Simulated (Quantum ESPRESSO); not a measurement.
# How the atoms sit in Rb

Rb (space group Im3̄m, No. 229), with a = 5.592 Å. This is the relaxed structure, by PBE with D3(BJ) dispersion in Quantum ESPRESSO.

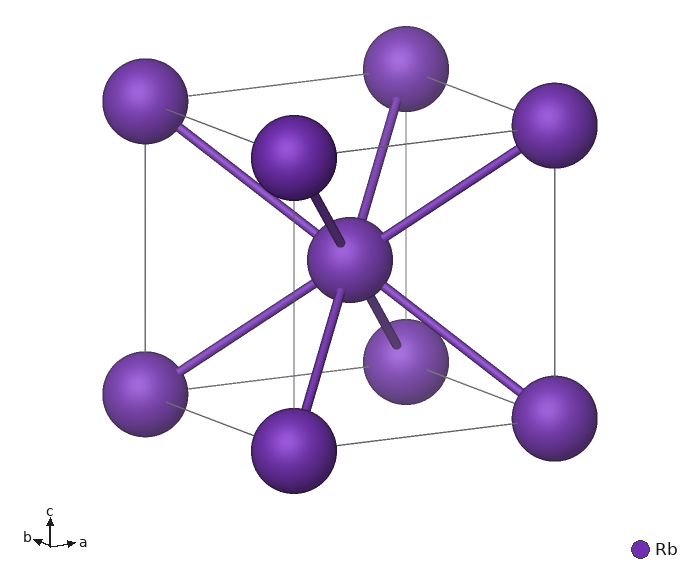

Thin lines mark the conventional cell.

Around each Rb lie eight Rb, at the corners of a regular cube, 4.84 Å away. Six more follow at 5.59 Å.

With 2 formula units in a cell of 174.9 Å³ the density is 1.62 g/cm³.

The run (Quantum ESPRESSO's pw.x, cell relaxation, PBE+D3(BJ), Rb, 1 atom, k-mesh 8×8×8, cutoff 612.3 eV) took 30 s on 4 MPI ranks of Arm Neoverse V1, shared host.

[This study's Quantum ESPRESSO runs used version 7.5.]
